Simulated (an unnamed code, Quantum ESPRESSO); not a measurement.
# KI (Fm-3m): third-order response

Which lines does KI (Fm-3m) show in Raman and infrared spectra?

Method: DFT LDA, scalar-relativistic, plane waves, PseudoDojo norm-conserving pseudopotentials, in Quantum ESPRESSO 8.0 development, patched.

## (1) Starting point

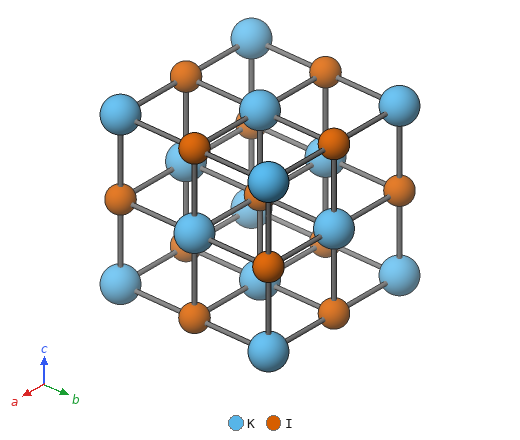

The cell as given, from a free direction (potassium blue, iodine orange). This picture shows the conventional cell, with its axes. Some periodic images of atoms are drawn too.

## (2) A probe with smearing

Before anything dear is run, a loose run with smearing shows whether this is a metal and how far the cell is from rest.

probe.in reads:

```
 &control
    calculation='scf',
    prefix='x',
    outdir='./tmp',
    pseudo_dir='./pseudo',
    tprnfor=.true.,
    tstress=.true.,
    verbosity='high',
 /
 &system
    ibrav=2,
    celldm(1)=13.35195442,
    nat=2,
    ntyp=2,
    ecutwfc=72.0,
    occupations='smearing',
    smearing='gaussian',
    degauss=0.01,
 /
 &electrons
    conv_thr=1.0d-07,
    mixing_beta=0.7,
    electron_maxstep=100,
 /
ATOMIC_SPECIES
 K      39.0983  K.upf
 I     126.9045  I.upf
ATOMIC_POSITIONS crystal
 K      0.000000000   0.000000000   0.000000000
 I      0.500000000   0.500000000   0.500000000
K_POINTS automatic
 4 4 4 0 0 0
```

Run with:

```
> OMP_NUM_THREADS=1 mpirun -n 2 pw.x -nk 2 -in probe.in > probe.out
```

The log of the run:

```text
[banners, grids, parts of the stress and lines that vanish by symmetry left out]
Program PWSCF v.8.0dev
     bravais-lattice index     =            2
     lattice parameter (alat)  =      13.3520  a.u.
[...]
kinetic-energy cutoff     =      72.0000  Ry
     charge density cutoff     =     288.0000  Ry
     scf convergence threshold =      1.0E-07
[...]
Exchange-correlation= SLA-PW-NOGX-NOGC
                           (   1   4   0   0   0   0   0)
[...]
48 Sym. Ops., with inversion, found
[...]
(     0          1          0      )
                  (     0          0          1      )
[...]
(  0.0000000  1.0000000  0.0000000 )
                  (  0.0000000  0.0000000  1.0000000 )
[...]
(     1          0         -1      )
                  (     0          0         -1      )
[...]
(     0          1          0      )
[...]
( -1.0000000  0.0000000  0.0000000 )
                  (  0.0000000  1.0000000  0.0000000 )
[...]
number of k points=     8  Gaussian smearing, width (Ry)=  0.0100
[...]
c_bands:  2 eigenvalues not converged
     c_bands: 1 eigenvalues not converged on the other pools
[...]
End of self-consistent calculation
[...]
the Fermi energy is     3.5806 ev
!    total energy              =     -86.08744973 Ry
[...]
convergence has been achieved in   5 iterations
[...]
atom    1 type  1   force =     0.00000000   -0.00000000    0.00000000
     atom    2 type  2   force =     0.00000000    0.00000000   -0.00000000
[...]
Total force =     0.000000     Total SCF correction =     0.000000
[...]
total   stress  (Ry/bohr**3)                   (kbar)     P=      -13.14
[...]
XML data file, charge density, pseudopotentials, collected wavefunctions

   JOB DONE.
```

Run time: 4.5 s. Hardware: 2 MPI ranks of Intel Xeon Platinum 8375C at 2.90GHz (Ice Lake), shared host; 8.7 s of CPU time.

Numbers from this step:

```
volume per atom   : 44.09 Å³
pressure          : -1.314 GPa
gap on the k-mesh : 3.602 eV
```

A gap of 3.6 eV opens on this mesh, so the crystal is taken as an insulator; the start stands at -1.3 GPa.

## (3) Relaxing the cell and atoms

The relaxation runs at a cutoff a fifth above that of the response, since stress converges more slowly with the basis than frequencies do. Forces and stress are brought to rest with tight thresholds.

relax.in reads:

```
 &control
    calculation='vc-relax',
    prefix='x',
    outdir='./tmp',
    pseudo_dir='./pseudo',
    tprnfor=.true.,
    tstress=.true.,
    forc_conv_thr=2.0d-05,
    etot_conv_thr=1.0d-07,
    nstep=40,
 /
 &system
    ibrav=2,
    celldm(1)=13.35195442,
    nat=2,
    ntyp=2,
    ecutwfc=86,
    occupations='fixed',
    nbnd=10,
 /
 &electrons
    conv_thr=1.0d-11,
    mixing_beta=0.7,
    electron_maxstep=100,
 /
 &ions
 /
 &cell
    press_conv_thr=0.2,
 /
ATOMIC_SPECIES
 K      39.0983  K.upf
 I     126.9045  I.upf
ATOMIC_POSITIONS crystal
 K      0.000000000   0.000000000   0.000000000
 I      0.500000000   0.500000000   0.500000000
K_POINTS automatic
 6 6 6 0 0 0
```

Run with:

```
> OMP_NUM_THREADS=1 mpirun -n 2 pw.x -nk 2 -in relax.in > relax.out
```

The log of the run:

```text
[banners, grids, parts of the stress and lines that vanish by symmetry left out]
[banner, memory and clock lines left out]
Program PWSCF v.8.0dev

[...]
kinetic-energy cutoff     =      86.0000  Ry
     charge density cutoff     =     344.0000  Ry
     scf convergence threshold =      1.0E-11
[...]
energy convergence thresh.=      1.0E-07
     force convergence thresh. =      2.0E-05
     press convergence thresh. =      2.0E-01
     Exchange-correlation= SLA-PW-NOGX-NOGC
                           (   1   4   0   0   0   0   0)
[...]
48 Sym. Ops., with inversion, found
[...]
number of k points=    16
[...]
End of self-consistent calculation
[...]
highest occupied, lowest unoccupied level (ev):     1.1084    4.7117
!    total energy              =     -86.08756510 Ry
[...]
convergence has been achieved in   9 iterations
[...]
atom    1 type  1   force =    -0.00000000   -0.00000000    0.00000000
     atom    2 type  2   force =     0.00000000    0.00000000    0.00000000
     Total force =     0.000000     Total SCF correction =     0.000000
[...]
total   stress  (Ry/bohr**3)                   (kbar)     P=      -13.18
[...]
number of bfgs steps    =   0
[...]
CELL_PARAMETERS (alat= 13.35195442)
[...]
ATOMIC_POSITIONS (crystal)
K                0.0000000000       -0.0000000000        0.0000000000
I                0.5000000000        0.5000000000        0.5000000000
[...]
New effective cutoffs (rho, wfc):  345.23   86.38
[...]
End of self-consistent calculation
[...]
highest occupied, lowest unoccupied level (ev):     1.1554    4.7739
!    total energy              =     -86.08791432 Ry
[...]
convergence has been achieved in   7 iterations
[...]
atom    1 type  1   force =     0.00000000    0.00000000   -0.00000000
     atom    2 type  2   force =    -0.00000000   -0.00000000    0.00000000
     Total force =     0.000000     Total SCF correction =     0.000000
[...]
total   stress  (Ry/bohr**3)                   (kbar)     P=      -12.56
[...]
number of bfgs steps    =   1
[...]
WARNING: bfgs curvature condition failed, Theta= 0.843
[...]
CELL_PARAMETERS (alat= 13.35195442)
[...]
ATOMIC_POSITIONS (crystal)
K               -0.0000000000        0.0000000000        0.0000000000
I                0.5000000000        0.5000000000        0.5000000000
[...]
New effective cutoffs (rho, wfc):  347.57   86.96
[...]
End of self-consistent calculation
[...]
highest occupied, lowest unoccupied level (ev):     1.2268    4.8686
!    total energy              =     -86.08840319 Ry
[...]
convergence has been achieved in   8 iterations
[...]
atom    1 type  1   force =     0.00000000    0.00000000    0.00000000
     atom    2 type  2   force =     0.00000000    0.00000000    0.00000000
     Total force =     0.000000     Total SCF correction =     0.000000
[...]
total   stress  (Ry/bohr**3)                   (kbar)     P=      -11.59
[...]
number of bfgs steps    =   2
[...]
CELL_PARAMETERS (alat= 13.35195442)
[...]
ATOMIC_POSITIONS (crystal)
[...]
New effective cutoffs (rho, wfc):  351.12   87.85
[...]
End of self-consistent calculation
[...]
highest occupied, lowest unoccupied level (ev):     1.7730    5.5937
!    total energy              =     -86.09050102 Ry
[...]
convergence has been achieved in   7 iterations
[...]
atom    1 type  1   force =    -0.00000000   -0.00000000   -0.00000000
     atom    2 type  2   force =     0.00000000    0.00000000   -0.00000000
     Total force =     0.000000     Total SCF correction =     0.000000
[...]
total   stress  (Ry/bohr**3)                   (kbar)     P=       -2.68
[...]
number of bfgs steps    =   5
[...]
New effective cutoffs (rho, wfc):  369.68   92.49
[...]
highest occupied, lowest unoccupied level (ev):     1.9271    5.7988
!    total energy              =     -86.09058710 Ry
[...]
convergence has been achieved in   9 iterations
[...]
atom    1 type  1   force =    -0.00000000   -0.00000000    0.00000000
     atom    2 type  2   force =    -0.00000000   -0.00000000   -0.00000000
     Total force =     0.000000     Total SCF correction =     0.000000
[...]
total   stress  (Ry/bohr**3)                   (kbar)     P=        0.31
[...]
number of bfgs steps    =   6
[...]
New effective cutoffs (rho, wfc):  369.18   92.37
[...]
highest occupied, lowest unoccupied level (ev):     1.9108    5.7771
!    total energy              =     -86.09058821 Ry
[...]
convergence has been achieved in   6 iterations
[...]
atom    1 type  1   force =     0.00000000    0.00000000    0.00000000
     atom    2 type  2   force =    -0.00000000   -0.00000000   -0.00000000
     Total force =     0.000000     Total SCF correction =     0.000000
[...]
total   stress  (Ry/bohr**3)                   (kbar)     P=       -0.01
[...]
number of bfgs steps    =   7
[...]
CELL_PARAMETERS (alat= 13.35195442)
[...]
ATOMIC_POSITIONS (crystal)
[...]
New effective cutoffs (rho, wfc):  369.20   92.37
[...]
End of self-consistent calculation
[...]
highest occupied, lowest unoccupied level (ev):     1.9114    5.7779
!    total energy              =     -86.09058821 Ry
[...]
convergence has been achieved in   4 iterations
[...]
atom    1 type  1   force =    -0.00000000    0.00000000    0.00000000
     atom    2 type  2   force =     0.00000000   -0.00000000    0.00000000
     Total force =     0.000000     Total SCF correction =     0.000000
[...]
total   stress  (Ry/bohr**3)                   (kbar)     P=       -0.00
[...]
bfgs converged in   9 scf cycles and   8 bfgs steps
[...]
End of BFGS Geometry Optimization
     Final enthalpy           =     -86.0905882133 Ry
     File ./tmp/x.bfgs deleted, as requested
[...]
CELL_PARAMETERS (alat= 13.35195442)
[...]
ATOMIC_POSITIONS (crystal)
K               -0.0000000000        0.0000000000       -0.0000000000
I                0.5000000000        0.5000000000        0.5000000000
[...]
Final scf calculation at the relaxed structure.
[...]
kinetic-energy cutoff     =      86.0000  Ry
     charge density cutoff     =     344.0000  Ry
     scf convergence threshold =      1.0E-13
[...]
press convergence thresh. =      2.0E-01
     Exchange-correlation= SLA-PW-NOGX-NOGC
                           (   1   4   0   0   0   0   0)
[...]
48 Sym. Ops., with inversion, found
[...]
number of k points=    16
[...]
End of self-consistent calculation
[...]
highest occupied, lowest unoccupied level (ev):     1.9114    5.7779
!    total energy              =     -86.09057398 Ry
[...]
convergence has been achieved in  11 iterations
[...]
atom    1 type  1   force =    -0.00000000   -0.00000000   -0.00000000
     atom    2 type  2   force =     0.00000000    0.00000000    0.00000000
     Total force =     0.000000     Total SCF correction =     0.000000
[...]
total   stress  (Ry/bohr**3)                   (kbar)     P=       -0.02
[...]
XML data file, charge density, pseudopotentials, collected wavefunctions
```

The job ended after 83 s (2 MPI ranks).

Step by step:

| step | energy less that of the first step (eV) | largest force (eV/Å) | pressure (GPa) | volume (Å³) |
| --- | --- | --- | --- | --- |
| 1 | 0.0000 | 0.0000 | -1.32 | 88.18 |
| 2 | -0.0048 | 0.0000 | -1.26 | 87.59 |
| 3 | -0.0114 | 0.0000 | -1.16 | 86.71 |
| 4 | -0.0203 | 0.0000 | -1.00 | 85.40 |
| 5 | -0.0308 | 0.0000 | -0.74 | 83.45 |
| 6 | -0.0399 | 0.0000 | -0.27 | 80.59 |
| 7 | -0.0411 | 0.0000 | 0.03 | 79.05 |
| 8 | -0.0411 | 0.0000 | 0.00 | 79.21 |
| 9 | -0.0411 | 0.0000 | 0.00 | 79.20 |
| 10 | -0.0409 | 0.0000 | 0.00 | 79.20 |

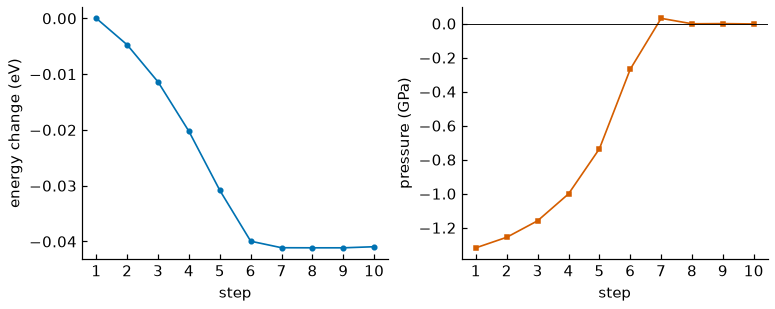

Energy and pressure along the relaxation.

| conventional cell, symmetrised | before | after | change |
| --- | --- | --- | --- |
| a (Å) | 7.066 | 6.817 | -3.5 % |
| b (Å) | 7.066 | 6.817 | -3.5 % |
| c (Å) | 7.066 | 6.817 | -3.5 % |
| volume (Å³/atom) | 44.09 | 39.60 | -10.2 % |

Final coordinates:

```
CELL_PARAMETERS angstrom
-3.40853 0.00000 3.40853
0.00000 3.40853 3.40853
-3.40853 3.40853 0.00000
ATOMIC_POSITIONS crystal
K 0.00000 0.00000 0.00000
I 0.50000 0.50000 0.50000
```

The last row of the table of steps is pw.x's closing run on a basis chosen anew for the final cell, so its energy can jump.

Read from the output:

```yaml
volume_per_atom: 39.60 Å³
pressure: -0.002 GPa
gap_on_the_k_mesh: 3.866 eV
```

The volume changes by -10.2 % from the cell with which this run began.

## (4) Ground state

Perturbation theory inherits every error of the wavefunctions, so the threshold is set near the limit of the arithmetic. With a gap, occupations are fixed, which also allows the response to an electric field.

scf.in reads:

```
 &control
    calculation='scf',
    prefix='x',
    outdir='./tmp',
    pseudo_dir='./pseudo',
    tprnfor=.true.,
    tstress=.true.,
 /
 &system
    ibrav=2,
    celldm(1)=12.88235756,
    nat=2,
    ntyp=2,
    ecutwfc=72.0,
    occupations='fixed',
    nbnd=10,
 /
 &electrons
    conv_thr=1.0d-12,
    mixing_beta=0.7,
    electron_maxstep=100,
 /
ATOMIC_SPECIES
 K      39.0983  K.upf
 I     126.9045  I.upf
ATOMIC_POSITIONS crystal
 K      0.000000000   0.000000000   0.000000000
 I      0.500000000   0.500000000   0.500000000
K_POINTS automatic
 6 6 6 0 0 0
```

Run with:

```
> OMP_NUM_THREADS=1 mpirun -n 2 pw.x -nk 2 -in scf.in > scf.out
```

The log of the run:

```text
[banners, grids, parts of the stress and lines that vanish by symmetry left out]
[banner, memory and clock lines left out]
Program PWSCF v.8.0dev

[...]
kinetic-energy cutoff     =      72.0000  Ry
     charge density cutoff     =     288.0000  Ry
     scf convergence threshold =      1.0E-12
[...]
Exchange-correlation= SLA-PW-NOGX-NOGC
                           (   1   4   0   0   0   0   0)
[...]
48 Sym. Ops., with inversion, found
[...]
number of k points=    16
[...]
End of self-consistent calculation
[...]
highest occupied, lowest unoccupied level (ev):     1.9114    5.7779
!    total energy              =     -86.09054235 Ry
[...]
convergence has been achieved in  10 iterations
[...]
atom    1 type  1   force =    -0.00000000   -0.00000000   -0.00000000
     atom    2 type  2   force =     0.00000000    0.00000000    0.00000000
     Total force =     0.000000     Total SCF correction =     0.000000
[...]
total   stress  (Ry/bohr**3)                   (kbar)     P=       -0.03
[...]
XML data file, charge density, pseudopotentials, collected wavefunctions
```

Wall time 8.4 s (2 MPI ranks).

Numbers from this step:

```yaml
pressure: -0.003000 GPa
```

The cell stands at -0.0030 GPa, close enough for phonons.

(Part 1 of 3 ends here.)

[Host names and launcher messages were left out of these logs when they were recorded.]

[Logs are printed without paths, hosts, clocks, repeated set-up lines and the standing remarks that a program may print on its own settings, such as how far it seeks lower states.]

[Hosts, paths, dates, database ids (printed as entryN), source tags and the programs' standing remarks are cut or masked in the printed files.]
